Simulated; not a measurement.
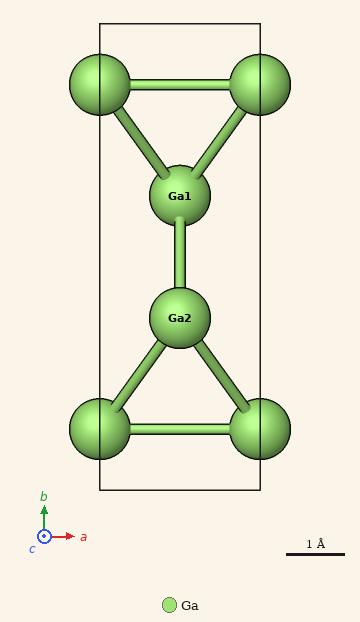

The structure as given in the input (ball-and-stick view of the cell 2 times as large as that of the calculation, set on its symmetry axes, along the c axis; atoms are numbered from 1 in the order of the input). An atom can appear more than once, as a periodic image. Near neighbours in the periodic cell (some may lie outside the picture): Ga has 8 Ga at 2.69 to 2.92 Å.

Run report: Ga, single-point calculation

The run: single-point calculation of Ga (2 atoms in the cell). Method and program: DFT PBE, scalar-relativistic, plane waves, PAW; levels and slopes on a dense k mesh at the converged density, no spin polarisation.

The structure derives from an entry of the Crystallography Open Database. Figures and captions count atoms from 1; the log counts them from 0 in places.

### Log
```
Engine: dft, aarch64-unknown-linux-gnu
Pseudopotentials: kind: paw
Pseudopotential: Ga, paw, valence charge 13, recommended cutoff 420 eV (normal), Ga.paw
Functional definition: PBE
  parameter kappa = 0.804
  parameter beta = 0.06672455060314922
  exchange = pbe_x(kappa = kappa, mu = beta*pi^2/3)
  correlation = pbe_c(beta = beta)
Crystal: 2 atoms, lattice volume = 37.086 Å³
Basis set: ecut = 420 eV, 721 PW (Γ), exchange–correlation on 60×60×48 points (8 copies of the dense FFT grid, shifted against one another)
Bands: 17, of which v1, the nominal top of the filled ones, is band 13 counted from 1 (12 counted from 0)
Symmetry: 4 space group operations
Space group: C2/c (ITA 15), of the structure as read, at distance tolerance 3.3e-5 Å
k-points: 826 of 3072
Non-local potential: Ga, projectors of the file, l = 0: 2, l = 1: 2, l = 2: 3, l = 3: 1
PAW form: soft (Blöchl's): semilocal exchange-correlation on the pseudo side does not see the compensation charge
PAW one-centre angular grid: Ga, 590 points (default); XC on 64 Gauss nodes
Initial density: superposition of atomic densities (neutral atoms: chi_scale 0, normalization atom), corrected by the library's trained network
Initial wavefunctions: pseudopotential atomic-orbital guess
Functional: x = pbe(κ = 0.804, μ = 0.2195149727645171), c = pbe(β = 0.06672455060314922)
SCF iter   1: F=—  HF=-7565.996545 eV  |F-HF|=—  |Δ(HF+E_count)|=         —  Δρ=1.15e-3  dr2=6.00e-4  ethr=1.77e-3  ⟨swp⟩=5.6  Hψ=66503  notcnv=0
preconditioner: auto → Kerker (q_TF=auto, 2.571 Å⁻¹)  [metal: Δε(μ)=0.002 eV  Ē_g=17.225 eV  σ=0.050 eV  W_gap=0.03  n_scr=12 (ndim 8)  ℏωp=31.1 eV  f_vac=0.000  D(μ)=0.69/eV (n_scr^D=2)]
SCF iter   2: F=—  HF=-7565.996036 eV  |F-HF|=—  |Δ(HF+E_count)|=   5.09e-4  Δρ=7.89e-4  dr2=3.07e-4  ethr=2.31e-6  ⟨swp⟩=2.0  Hψ=29463  notcnv=0
SCF iter   3: F=—  HF=-7565.996017 eV  |F-HF|=—  |Δ(HF+E_count)|=   1.99e-5  Δρ=4.38e-4  dr2=1.26e-4  ethr=1.18e-6  ⟨swp⟩=2.0  Hψ=22154  notcnv=0
SCF iter   4: F=—  HF=-7565.996025 eV  |F-HF|=—  |Δ(HF+E_count)|=   8.46e-6  Δρ=2.28e-4  dr2=1.05e-5  ethr=4.86e-7  ⟨swp⟩=2.8  Hψ=22911  notcnv=0  defer=2
SCF iter   5: F=—  HF=-7565.996004 eV  |F-HF|=—  |Δ(HF+E_count)|=   2.11e-5  Δρ=5.05e-5  dr2=6.58e-7  ethr=4.04e-8  ⟨swp⟩=2.0  Hψ=24609  notcnv=0
SCF iter   6: F=—  HF=-7565.996006 eV  |F-HF|=—  |Δ(HF+E_count)|=   1.93e-6  Δρ=2.36e-5  dr2=1.05e-7  ethr=2.53e-9  ⟨swp⟩=2.4  Hψ=24475  notcnv=0
SCF iter   7: F=—  HF=-7565.996006 eV  |F-HF|=—  |Δ(HF+E_count)|=   8.22e-8  Δρ=3.77e-6  dr2=3.65e-9  ethr=4.03e-10  ⟨swp⟩=2.0  Hψ=22150  notcnv=0
SCF iter   8: F=—  HF=-7565.996006 eV  |F-HF|=—  |Δ(HF+E_count)|=  8.17e-10  Δρ=2.06e-6  dr2=7.79e-10  ethr=1.40e-11  ⟨swp⟩=2.0  Hψ=24640  notcnv=0
SCF iter   9: F=—  HF=-7565.996006 eV  |F-HF|=—  |Δ(HF+E_count)|=  5.15e-10  Δρ=8.22e-7  dr2=1.27e-10  ethr=2.99e-12  ⟨swp⟩=2.0  Hψ=22144  notcnv=0
SCF iter  10: F=-7565.996006 eV  HF=-7565.996006 eV  |F-HF|=9.09e-13  |Δ(HF+E_count)|=  1.05e-10  Δρ=9.25e-8  dr2=1.74e-12  ethr=1.00e-12  ⟨swp⟩=5.0  Hψ=73144  notcnv=0
SCF 1 converged in 10 iterations: F = -7565.996006 eV  dr2 = 1.74e-12
  greatest PAW one-centre occupation: 0.994 electrons in one spin orbital (limit 2), on the Ga atom at site 1 (counted from 0), in its partial waves of l = 2
```

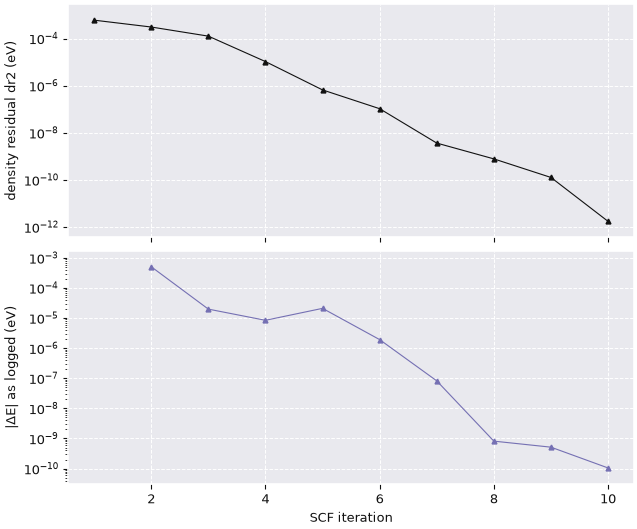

Convergence of the self-consistent field: density residual dr2 and size of the energy change against the SCF iteration. The residual falls at every step.

```
NSCF: frozen V_eff on 962 k-points
SCF converged after 10 iterations
Free energy (F): -7565.996006 eV
Harris-Foulkes:  -7565.996006 eV  (|F-HF|=9.09e-13)
Internal energy: -7565.995148 eV  (E = F + TS)
E sigma→0 (E₀):  -7565.995577 eV
Entropy (-TS):   -0.000857 eV (-0.429 meV/atom)
Fermi energy:    9.959702 eV
--- Per-component energies (eV) ---
  E_band       = -67.642187
  E_kinetic    = 230.149414
  E_local      = -3586.540642  (includes V_loc(G=0)·N_el)
  E_nonlocal   = 844.790828
  E_hartree    = 1686.539118
  E_xc         = -138.978718
  E_vxc        = -116.666534  (∫ρ·V_xc dr)
  E_paw        = -3971.757425  (= ΣΔE_a)
  E_vpaw       = -812.453370  (= ΣTr[D̂ρ^β])
  E_aug_tail   = -0.000228  (compensation charges beyond the density's cutoff)
  E_ewald      = -2630.197496
  E_smearing   = -0.000857  (= −TS)
  E_closure    = -0.000000  (closes the sum)
  Σ components = -7565.996006   (vs F -7565.996006, Δ=0.00e0)
--- Forces (eV/Å), atoms counted from 1 ---
  atom   1  Ga     0.00000000     0.19304609    -0.00000000
  atom   2  Ga    -0.00000000    -0.19304609     0.00000000
  max |Σ_I F_I| component: 0.00e0 eV/Å
--- Stress (GPa, compression-positive) ---
        1.570947       0.000000      -0.150481
        0.000000       1.797612      -0.000000
       -0.150481      -0.000000       1.743430
  P = ⅓ Tr σ = 1.7040 GPa (17.040 kbar)
--- Band table (eV; the first three rows and the last of 826) ---
  k-point 0: bands = ["-5.2406", "-5.2311", "-5.1945", "-5.1711", "-4.8961", "-4.8955", "-4.8669", "-4.8636", "-4.8503", "-4.7137", "-1.3303", "7.8050", "8.2748", "11.5285", "15.3250", "19.5858", "20.0863"]
  k-point 1: bands = ["-5.2468", "-5.2188", "-5.1942", "-5.1601", "-4.9129", "-4.9111", "-4.8534", "-4.8500", "-4.8492", "-4.7251", "-1.2349", "7.9171", "8.1319", "10.8521", "16.3961", "19.3041", "19.5133"]
  k-point 2: bands = ["-5.2540", "-5.1942", "-5.1895", "-5.1325", "-4.9380", "-4.9355", "-4.8592", "-4.8290", "-4.8280", "-4.7565", "-0.9481", "7.4344", "8.2508", "10.1567", "17.7526", "17.7949", "18.5612"]
  k-point 825: bands = ["-5.1915", "-5.1915", "-5.1119", "-5.1119", "-4.9145", "-4.9145", "-4.8822", "-4.8822", "-4.8631", "-4.8631", "3.8917", "3.8917", "5.5050", "5.5050", "20.7447", "20.7447", "21.6978"]
--- Fermi surface from the table of eigenstates, both spin states counted (twice the sheets' area in a run without spin) ---
  How far the three rows differ hints at the mesh's error and does not bound it.
  reading                E - E_F (eV)   area (Å⁻²)  resistivity times mean free path along x, y, z (Ω·m²), under one mean free path over the surface
  by tetrahedra               -0.0229       41.814  8.9849e-16  7.5953e-16  5.9999e-16
  by the states' slopes       -0.0467       45.628  7.3421e-16  7.1773e-16  5.8446e-16
  on every second point       -0.0411       38.136  1.1180e-15  7.4597e-16  6.6482e-16
```

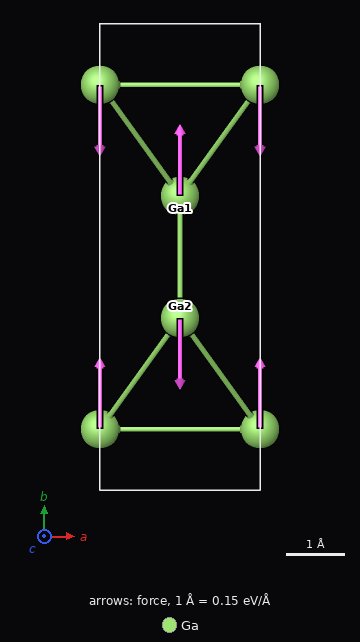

Forces on the atoms as pink arrows (ball-and-stick view of the cell 2 times as large as that of the calculation, set on its symmetry axes, along the c axis; atoms are numbered from 1 in the order of the input). The largest act on Ga1, Ga2 (0.19 eV/Å). The geometry is not a stationary point of this energy.

The run was set up as follows.

### Input
```yaml
crystal:
  lattice:
    - [1.383, -4.0265, 0.0]
    - [1.383, 4.0265, 0.0]
    - [-0.11744749, 0.0, 3.32992944]
  atoms:
    - { symbol: Ga, position: [0.869, 0.131, 0.25] }
    - { symbol: Ga, position: [0.131, 0.869, 0.75] }
basis:
  ecutwfc: 420
kpoints:
  mp_grid: { grid: [16, 16, 12] }
hamiltonian:
  xc: pbe
  pseudopotentials: { kind: paw }
scf:
  occupations: { method: gaussian, width: 0.05 }
output:
  forces: true
  eigenvalues: true
  eigenstates:
    nscf_kmesh: { grid: [16, 16, 14] }
    top_band: c6
    de_dk: true
    localisation: false
  stress: true
checkpoint:
  write: ck
  compress: false
  write_wavefunctions: false
  write_every: 100000
```

Run as:
```bash
dft run input.yaml --threads 1 --pin off --max-ram 3072MiB --backend cpu --events-out ev --progress --plain --runs-dir out
```

### Results in brief

- outcome: converged
- space group (tolerance 0.01 Å): C2/c (15)
- electrons treated: 26
- free energy: −7565.9960 eV
- Fermi energy: 9.960 eV
- pressure: 1.70 GPa
- largest force (length of the vector): 0.193 eV/Å
- hardware: 1 thread of Arm Neoverse N1, 98 GiB of memory available, shared host
- wall time: 1.8 min
- peak memory: 0.65 GiB
